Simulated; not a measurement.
# Heat carried by phonons in GaN (P6_3mc), part 2 of 3

How well does the lattice of GaN conduct heat?

Measurements to reproduce:
- thermal conductivity 210 W/m/K near room temperature (given in “Combining the AFLOW GIBBS and Elastic Libraries to efficiently and robustly screen thermo-mechanical properties of solids”, 2017, arXiv:1611.05714)

DFT LDA, scalar-relativistic, plane waves, PAW; PAW set soft_1.

So far. Step 2 (Probe on a coarse mesh): The start is under -4.5 GPa at this level and looks like an insulator or semiconductor on this mesh. Step 4 (Relaxing to small residual forces and stress): The residual pressure is -0.0016 GPa, small enough for phonons. The relaxed cell has a = 3.152, c = 5.138 Å (conventional setting).

The database entry behind the starting cell differs from later determinations by our own check (about 0.3 % short, ideal inner coordinate), so it need not match the best structure at ambient conditions.

### 6. Third-order constants and the Boltzmann equation

The supercell must be wider than twice the pair cutoff, and the number of displaced cells grows with the pairs inside it, which is where the cost lies.

File input.yaml:

```yaml
crystal:
  lattice:
    - [3.15164975, 0.0, 0.0]
    - [-1.575824875, 2.7294087473, 0.0]
    - [0.0, 0.0, 5.1383029334]
  atoms:
    - { symbol: Ga, position: [0.3333333333, 0.6666666667, -0.0006990692] }
    - { symbol: Ga, position: [0.6666666667, 0.3333333333, 0.4993009308] }
    - { symbol: "N", position: [0.3333333333, 0.6666666667, 0.3756990692] }
    - { symbol: "N", position: [0.6666666667, 0.3333333333, 0.8756990692] }
kpoints:
  mp_grid: { grid: [9, 9, 6] }
hamiltonian:
  xc: lda
  pseudopotentials: { kind: paw, paw: { folder: soft_1 }, xc_functional: pbe }
scf:
  occupations: { method: fixed }
  lower_state_search: "off"
output:
  eigenvalues: true
phonons:
  method: fd
  dielectric: true
  supercell: [3, 3, 2]
  temperatures: { t_max: 1000, t_step: 50 }
  qpath:
    path:
      - [[0.0, 0.0, 0.0], [0.5, 0.0, 0.0], [0.33333333, 0.33333333, 0.0], [0.0, 0.0, 0.0], [0.0, 0.0, 0.5], [0.5, 0.0, 0.5], [0.33333333, 0.33333333, 0.5], [0.0, 0.0, 0.5]]
      - [[0.5, 0.0, 0.5], [0.5, 0.0, 0.0]]
      - [[0.33333333, 0.33333333, 0.0], [0.33333333, 0.33333333, 0.5]]
    npoints: 10
  third_order: { supercell: [3, 3, 2], pair_cutoff: 3.848 }
  lattice_thermal_conductivity:
    qmesh: [19, 19, 9]
    temperatures: [100.0, 150.0, 200.0, 300.0, 400.0, 500.0, 600.0, 800.0]
    isotope_mass_variance:
      - { species: Ga, variance: 0.0001971 }
      - { species: "N", variance: 1.838e-05 }
```

Command:

```sh
$ dft run input.yaml --threads 18 --pin off --max-ram 92160MiB --backend cuda --events-out ev --progress --plain --runs-dir out --max-vram 78GiB
```

Numbers of over 12 decimals in the logs are rounded to 6 here.

What it wrote:

```text
Warning: phonons: the dynamical matrix that this run interpolates holds no multipole term above the dipole-dipole one, and a site of this crystal is no centre of inversion, so its interpolated transverse optical and acoustic branches and sound speeds can stay off near Gamma, and the density of states and the thermodynamics with them. What a run solves at a wave vector of phonons.qpoints, Gamma apart, where the deck admits one, is free of this, and under fd what a larger phonons.supercell samples
Warning: phonons.dielectric: true without phonons.rigid_motions: the static dielectric tensor ε⁰ will be withheld (ε∞, Z* and the rows of modes are given); for a crystal or a slab, whose only rigid motions are the translations, set phonons.rigid_motions: translations
[...]
Crystal: 72 atoms, lattice volume = 795.607 Å³
Basis set: ecut = 420 eV, 15527 PW (Γ)
Bands: 396, of which v1, the nominal top of the filled ones, is band 324 counted from 1 (323 counted from 0)
Symmetry: 216 space group operations
k-points: 6 of 27 (time reversal used)
[...]
SCF iter   1: F=—  HF=-146955.562362 eV  |F-HF|=—  |Δ(HF+E_count)|=         —  Δρ=3.44e-8  dr2=7.73e-12  ethr=1.00e-12  ⟨swp⟩=3.0  Hψ=5853  notcnv=0
[...]
SCF iter   2: F=-146955.562362 eV  HF=-146955.562362 eV  |F-HF|=8.73e-11  |Δ(HF+E_count)|=  2.91e-11  Δρ=1.45e-8  dr2=1.12e-12  ethr=1.00e-12  ⟨swp⟩=3.0  Hψ=4993  notcnv=0
SCF 1 converged in 2 iterations: F = -146955.562362 eV  dr2 = 1.12e-12
[...]
Crystal: 4 atoms, lattice volume = 44.200 Å³
Basis set: ecut = 420 eV, 845 PW (Γ), exchange–correlation on 48×48×72 points (8 copies of the dense FFT grid, shifted against one another)
Bands: 22, of which v1, the nominal top of the filled ones, is band 18 counted from 1 (17 counted from 0)
Symmetry: 12 space group operations
k-points: 140 of 486 (irreducible under 2 space group operations, time reversal used)
[...]
SCF iter   1: F=—  HF=-8164.197911 eV  |F-HF|=—  |Δ(HF+E_count)|=         —  Δρ=8.32e-8  dr2=2.37e-12  ethr=1.69e-8  ⟨swp⟩=3.0  Hψ=20406  notcnv=0  defer=251
eigensolver tolerance schedule: the retry pair's looser diagonalisation over-reported the residual by 2570807.15 of it (diagonalisation noise at an unbounded share of the residual, at the tolerance the schedule requests for it); recorded, not acted on — ethr = c·dr2/N_el stays at c = 1.0e-1
[...]
SCF 2 converged in 2 iterations: F = -8164.197911 eV  dr2 = 2.15e-12
[...]
5.618895     0.000000     0.000000
        0.000000     5.618895     0.000000
        0.000000     0.000000     5.791621
  ε⁰ (static dielectric tensor): not given — the deck does not say what the cell's rigid motions are, and on a molecule in a box or a wire the rigid rotations would enter the sum over the modes at Γ. For a crystal or a slab, whose only rigid motions are the translations, set phonons.rigid_motions: translations.
  Born effective charges Z* (e; rows j = field, columns β = displacement):
    site 0:
         2.58548    0.00000   -0.00000
        -0.00000    2.58548    0.00000
        -0.00000   -0.00000    2.72158
    site 1:
         2.58548    0.00000   -0.00000
        -0.00000    2.58548   -0.00000
        -0.00000   -0.00000    2.72158
    site 2:
        -2.58548    0.00000    0.00000
         0.00000   -2.58548    0.00000
         0.00000    0.00000   -2.72158
    site 3:
        -2.58548   -0.00000   -0.00000
        -0.00000   -2.58548   -0.00000
        -0.00000   -0.00000   -2.72158
  Z* charge neutrality: 3.483e-3 e pre-enforcement
  solved inside a basis spanned on the 9×9×6 k-mesh, on 10×10×6 k-points, its susceptibility summed on 18×18×10: ε∞ is read to err by 1.7e-2, Z* by 2.0e-2 e; Z* is corrected for what the basis lacks
  optical modes at Γ without the LO–TO term, one row a degenerate level:
      ω (cm⁻¹)  modes    IR ((D/Å)²/amu)
        139.85      2             0.0000
        335.93      1             0.0000
        538.37      1            29.3019
        560.36      2            52.8890
        569.46      2             0.0000
        698.05      1             0.0000
  optical modes at Γ + LO–TO along q̂ = [1.0000, 0.0000, 0.0000]:
      ω (cm⁻¹)  modes    IR ((D/Å)²/amu)
        139.85      2             0.0000
        335.93      1             0.0000
        538.37      1            29.3019
        560.36      1            26.4445
        569.46      2             0.0000
        698.05      1             0.0000
        735.60      1            26.4445
  optical modes at Γ + LO–TO along q̂ = [0.0000, 1.0000, 0.0000]:
      ω (cm⁻¹)  modes    IR ((D/Å)²/amu)
        139.85      2             0.0000
        335.93      1             0.0000
        538.37      1            29.3019
        560.36      1            26.4445
        569.46      2             0.0000
        698.05      1             0.0000
        735.60      1            26.4445
  optical modes at Γ + LO–TO along q̂ = [0.0000, 0.0000, 1.0000]:
      ω (cm⁻¹)  modes    IR ((D/Å)²/amu)
        139.85      2             0.0000
        335.93      1             0.0000
        560.36      2            52.8890
        569.46      2             0.0000
        698.05      1             0.0000
        730.74      1            29.3019
  density of states and harmonic sums: on the 24×24×12 q-mesh, interpolated from the force constants of a 3×3×2 supercell (with the dipole–dipole term)
  largest difference from the sums on the solved wave vectors: F 3.02e-2 eV, S 4.47e-5 and C_V 1.41e-5 eV/K
  zero-point energy: 0.314312 eV/cell   skipped modes (ω ≤ 0): 3   left out of the sums: 3.62e-5 of the cell's modes: C_V's classical limit lies that fraction below 3 k_B per atom; for a crystal, a wire or a layer, F and S can be off by more, and a phonons.interpolated_qmesh denser along its periods is the remedy for the sampling
--- Third-order force constants: 652 member SCFs in a 3×3×2 supercell (pair cutoff 3.848 Å, amplitude 0.03 Å, SCF threshold 1.00e-9 eV, Σ member SCF iterations 5868) ---
  symmetry images taken by strict's conditions (phonons.symmetry_images: auto; settled by the asymmetry read); asymmetry of the core-correction force 6.3e-7 eV/Å at the most on a site, 2.4e-5 eV/Å summed over every site of the supercell
  sum-rule residual: 1.074e0 → 6.967e-14 eV/Å³; symmetrization residual: 1.757e-1 eV/Å³; largest sum-rule correction relative to its orbit: 3.377e-1, on the orbit of the block of home site 0 with site 2 of cell (-1, -1, 0) and site 2 of cell (-1, -1, 0), whose norm before the correction was 6.735e-1 eV/Å³
--- Lattice thermal conductivity: 19×19×9 mesh (200 irreducible points), tetrahedron method ---
  three-phonon and isotope scattering only; four-phonon, boundary and, in a metal, phonon-electron scattering are left out
  each conductivity is what the modes' populations carry and what the coherences between them add
  conductivity (a third of the tensor's trace), W/(m K), in the relaxation-time approximation and from the full solution:
       T (K)   relaxation time   full solution  iterations             ending  least Ritz value
      100.00          824.6449        873.4588           6          converged          7.335e-1
      150.00          513.3651        542.7857           7          converged          6.516e-1
      200.00          369.5301        389.8772           8          converged          6.131e-1
      300.00          242.5143        255.2379           9          converged          5.868e-1
      400.00          185.8668        195.5234           9          converged          5.766e-1
      500.00          153.0226        161.0329           9          converged          5.707e-1
      600.00          131.0653        138.0202           9          converged          5.669e-1
      800.00          102.8814        108.5056           9          converged          5.621e-1
```

The job ended after 21 min (1 × NVIDIA GB200 with 18 threads of Arm Neoverse V2, shared host; peak memory 3.6 GiB).

Numbers from this step:

| Item | Value |
| --- | --- |
| lowest frequency on the path | 0 cm⁻¹ |
| zero-point energy | 0.3143 eV/cell |
| point group | 6mm |
| highest frequency | 735.6 cm⁻¹ |
| Debye temperature from the second moment | 884 K |
| κ at 300 K (relaxation time) | 242.5 W/m/K |
| κ at 300 K (full solution) | 255.3 W/m/K |
| dipole term | run |
| mean free path at half of κ | 357 nm |
| share of κ above the three lowest branches | 0.32 |
| third-order blocks | 1444 |
| periodic aliases dropped | 168 |
| largest relative sum-rule correction | 0.3377 |
| displaced cells, third order | 652 |

LO-TO term included. The phonon branches at the labelled points (cm⁻¹):

```csv
point,branch 1,branch 2,branch 3,branch 4,branch 9,branch 10,branch 11,branch 12
Γ,0,0,0,140,570,570,698,736
M,138,184,205,234,617,646,692,703
K,212,212,217,257,649,653,653,690
Γ,0,0,0,140,570,570,698,736
A,107,107,107,107,564,564,715,715
L,173,173,177,177,613,613,700,700
H,157,157,241,241,664,664,672,672
A,107,107,107,107,564,564,715,715
jump to L,173,173,177,177,613,613,700,700
M,138,184,205,234,617,646,692,703
jump to K,212,212,217,257,649,653,653,690
H,157,157,241,241,664,664,672,672
```

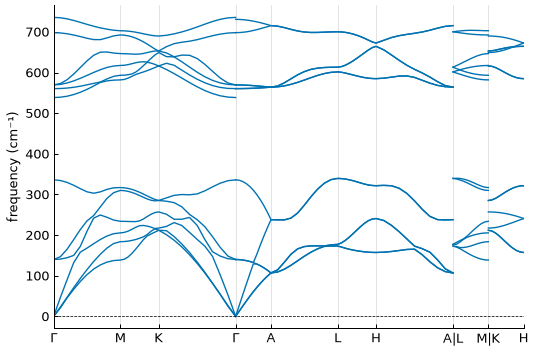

Phonon branches along the path.

W/m/K. Kappa, by row:

```csv
T (K),RTA xx,RTA yy,RTA zz,full xx,full yy,full zz,coherence part xx,coherence part yy,coherence part zz,ending,iterations,least Ritz value
100,798.6,798.6,876.8,845.5,845.5,929.4,0.01414,0.01414,0.003753,converged,6,0.733
150,504.4,504.4,531.2,532.7,532.7,563,0.02464,0.02464,0.007762,converged,7,0.652
200,366.5,366.5,375.6,385.9,385.9,397.7,0.03418,0.03418,0.01275,converged,8,0.613
300,242.3,242.3,243,254.4,254.4,257,0.05034,0.05034,0.02373,converged,9,0.587
400,186.2,186.2,185.2,195.4,195.4,195.8,0.06295,0.06295,0.03439,converged,9,0.577
500,153.5,153.5,152,161.2,161.2,160.8,0.0731,0.0731,0.04431,converged,9,0.571
600,131.6,131.6,129.9,138.3,138.3,137.5,0.08164,0.08164,0.05357,converged,9,0.567
800,103.5,103.5,101.7,108.8,108.8,107.8,0.09578,0.09578,0.07051,converged,9,0.562
```

The lattice thermal conductivity by temperature:

```csv
temperature (K),RTA xx (W/m/K),RTA zz (W/m/K),full xx (W/m/K),full zz (W/m/K)
100,799,877,846,929
150,504,531,533,563
200,366,376,386,398
300,242,243,254,257
400,186,185,195,196
500,154,152,161,161
600,132,130,138,138
800,104,102,109,108
```

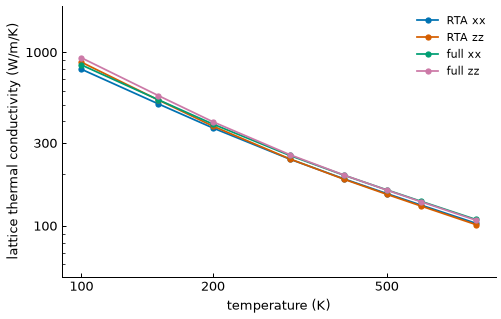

Lattice thermal conductivity, plotted against temperature.

The modes has structure finer than the step of the table below, so its rows give means over 50 cm⁻¹, whole bins alone (the curve runs from -10 to 767 cm⁻¹). Peaks (cm⁻¹: height): Ga 161.0: 0.0425, 307.6: 0.0376, 586.0: 0.00723; N 590.9: 0.0646, 693.5: 0.0589.

Phonopy on the run's constants, 21x21x11 mesh, Gaussian sigma 5.5 cm⁻¹. Modes against wavenumber; means over each step; values in 1/cm⁻¹/cell:

```csv
wavenumber (cm⁻¹),Ga,N
50,0.00129,2.4e-4
100,0.00643,0.00104
150,0.0301,0.00344
200,0.0304,0.00242
250,0.0129,8.7e-4
300,0.0251,7.3e-4
350,0.00498,5.4e-5
400,0,0
450,0,0
500,0,5.0e-7
550,0.00154,0.00999
600,0.00468,0.0472
650,7.7e-4,0.0181
700,0.00167,0.0351
```

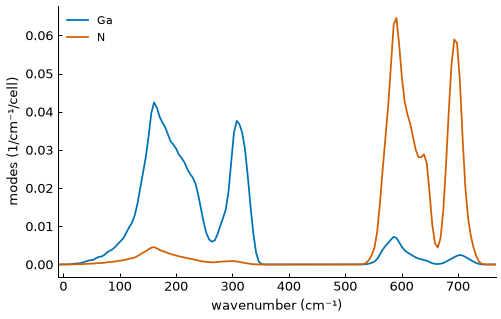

Modes against wavenumber.

Distinct triplets, nearest first. Third order norms, by row:

```csv
sites,side 1 (Å),side 2 (Å),side 3 (Å),norm of the 27 components (eV/Å³)
Ga-Ga-Ga,0,0,0,140
N-N-N,0,0,0,152.4
Ga-N-N,0,1.93,1.93,62.31
Ga-N-Ga,0,1.93,1.93,61.32
Ga-Ga-N,0,1.93,1.93,58.93
Ga-N-N,0,1.93,1.93,60.54
Ga-Ga-N,1.93,1.93,3.15,1.334
Ga-Ga-N,1.93,1.93,3.15,1.337
Ga-N-N,1.93,1.93,3.15,0.962
Ga-N-N,1.93,1.93,3.15,0.746
Ga-Ga-Ga,0,3.15,3.15,3.174
Ga-Ga-Ga,3.15,3.15,3.15,0.387
Ga-Ga-Ga,3.15,3.15,3.15,0.383
Ga-Ga-Ga,3.15,3.15,3.15,0.226
Ga-Ga-Ga,3.15,3.15,3.15,0.25
Ga-Ga-Ga,0,3.15,3.15,3.325
Ga-Ga-Ga,0,3.15,3.15,3.464
N-N-N,0,3.15,3.15,2.708
N-N-N,3.15,3.15,3.15,0.186
N-N-N,3.15,3.15,3.15,0.224
N-N-N,3.15,3.15,3.15,0.231
N-N-N,3.15,3.15,3.15,0.248
N-N-N,0,3.15,3.15,3.055
N-N-N,0,3.15,3.15,2.87
Ga-Ga-N,1.93,3.15,3.2,0.366
Ga-N-N,1.93,3.15,3.2,0.296
Ga-N-N,0,3.2,3.2,0.787
Ga-N-Ga,0,3.2,3.2,0.921
Ga-N-Ga,1.93,3.15,3.69,0.268
Ga-N-N,1.93,3.15,3.69,0.355
```

Born charge (rows field, columns displacement) (e), principal values of the symmetric part by kind of site:

```csv
atom,atoms with these values,low,middle,high,mean
Ga1,2,2.59,2.59,2.72,2.63
N3,2,-2.72,-2.59,-2.59,-2.63
```

In full for Ga1:

```
2.59 0.00 0.00
0.00 2.59 0.00
0.00 0.00 2.72
```

RTA, 300 K. Kappa by branch, by row:

```csv
branch (by rank),mean frequency (THz),mean rms speed (km/s),median lifetime (ps),share of kappa
1,4.23,2.17,34.7,0.22
2,4.63,2.47,38.7,0.224
3,5.55,2.27,46.5,0.236
4,6.26,2.55,38.6,0.156
5,8.18,3.04,9.56,0.137
6,9.28,1.59,4.46,0.01
7,17.41,0.96,6.27,0.001
8,17.69,1.18,6.29,0.002
9,18.24,1.41,7.81,0.004
10,18.8,1.48,8.51,0.005
11,20.62,0.8,11.7,0.002
12,21.11,0.74,6.46,0.001
```

Table of spectral kappa at 300 K by frequency; read off at these points; values in W/m/K/THz:

```csv
frequency (THz),relaxation time (W/m/K/THz),full solution (W/m/K/THz)
0.25,0,0
1.25,41.5,41.9
1.75,35.8,36.3
2.25,56.3,57.9
3.75,34.2,37.8
5.25,37.0,38.9
5.75,42.5,44.2
7.25,13.5,14.8
8.75,3.26,4.36
10.25,0.0169,0.00163
12.25,0,0
13.75,0,0
15.25,0,0
17.25,0.567,0.497
18.75,1.13,1.03
20.75,0.538,0.121
22.25,0,-1.1e-4
```

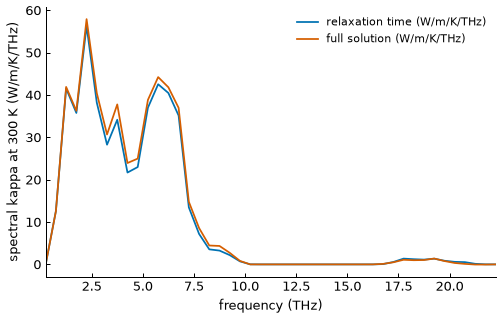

Spectral kappa at 300 K against frequency.

Relaxation-time solution. Share of κ carried by shorter paths against mean free path:

```csv
mean free path (nm),100 K,300 K,800 K
2.15,0,0,0.002
4.64,0,0.001,0.013
6.81,0,0.003,0.025
14.7,0,0.014,0.048
21.5,0.001,0.021,0.066
46.4,0.001,0.045,0.195
100,0.006,0.156,0.438
147,0.02,0.291,0.527
316,0.095,0.455,0.826
464,0.13,0.599,0.859
1000,0.206,0.714,0.937
1470,0.23,0.791,0.976
3160,0.35,0.91,1
6810,0.559,0.988,1
10000,0.637,1,1
21500,0.901,1,1
31600,0.901,1,1
68100,1,1,1
```

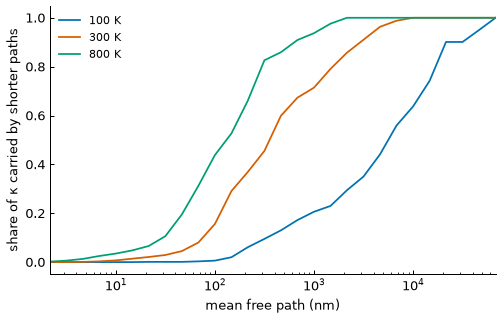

Share of κ carried by shorter paths, plotted against mean free path.

[end of part 2 of 3]

[Logs are printed without paths, hosts, clocks, repeated set-up lines and the standing remarks that a program may print on its own settings, such as how far it seeks lower states.]

[Hosts, paths, dates, database ids (printed as entryN), source tags and the programs' standing remarks are cut or masked in the printed files.]

[A step with changed settings may run another functional than the one named; its input shows which.]
